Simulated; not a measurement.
System: KTaO3, space group Pm-3m.

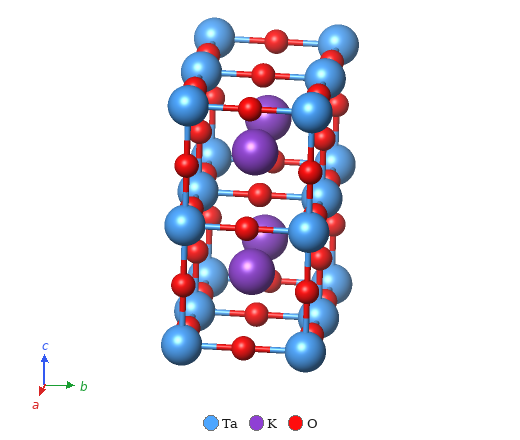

The structure (tantalum blue, potassium purple, oxygen red). 2×1×2 cells are drawn. Some periodic images of atoms are drawn too.

```xyz
5
Lattice="3.9883 0.0000 0.0000 0.0000 3.9883 0.0000 0.0000 0.0000 3.9883" Properties=species:S:1:pos:R:3 pbc="T T T"
Ta    0.0000    0.0000    0.0000
K     1.9942    1.9942    1.9942
O     0.0000    0.0000    1.9942
O     0.0000    1.9942    0.0000
O     1.9942    0.0000    0.0000
```

Method: DFT, PBE, plane-wave PAW, default files, scalar-relativistic, ground state. Settings: cutoff 420 eV, 6×6×6 k-mesh, Fermi-Dirac occupations, smearing width 0.05 eV, k spacing 0.3 Å⁻¹, paw.

**Question.** Give the electronic bands at this level of theory.

The 40 valence electrons fill 20 bands exactly, which allows a gap. On this path the gap is indirect, 2.22 eV, with the valence top at R and the conduction bottom at Γ. The least direct gap is 2.83 eV.

The electronic bands at the labelled points (eV, zero at the Fermi level; v1 is the highest filled band, c1 the lowest empty one):

```
    point     v4     v3     v2     v1    c1    c2    c3    c4
        Γ  -2.18  -1.74  -1.74  -1.74  1.09  1.09  1.09  5.51
        X  -3.25  -2.63  -1.96  -1.96  1.25  3.92  3.92  5.73
        M  -2.76  -2.55  -2.55  -1.17  3.96  3.96  5.25  6.59
        Γ  -2.18  -1.74  -1.74  -1.74  1.09  1.09  1.09  5.51
        R  -5.02  -1.13  -1.13  -1.13  5.38  5.38  5.38  7.78
        X  -3.25  -2.63  -1.96  -1.96  1.25  3.92  3.92  5.73
jump to M  -2.76  -2.55  -2.55  -1.17  3.96  3.96  5.25  6.59
        R  -5.02  -1.13  -1.13  -1.13  5.38  5.38  5.38  7.78
```

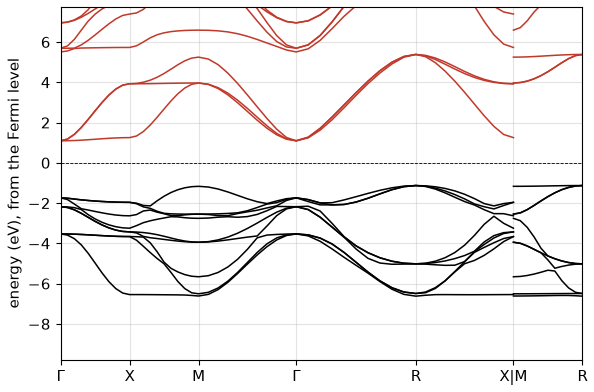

Electronic bands along the path; lines of filled and empty bands in two colours.

Cost of the run (SCF and bands, PBE, KTaO3, 5 atoms, k-mesh 6×6×6, cutoff 420 eV): 0.99 s of wall time on 4 threads of Intel Xeon Platinum 8488C (Sapphire Rapids), shared host.

[Logs are printed without paths, hosts, clocks, repeated set-up lines and the standing remarks that a program may print on its own settings, such as how far it seeks lower states.]

[Hosts, paths, dates, database ids (printed as entryN), source tags and the programs' standing remarks are cut or masked in the printed files.]
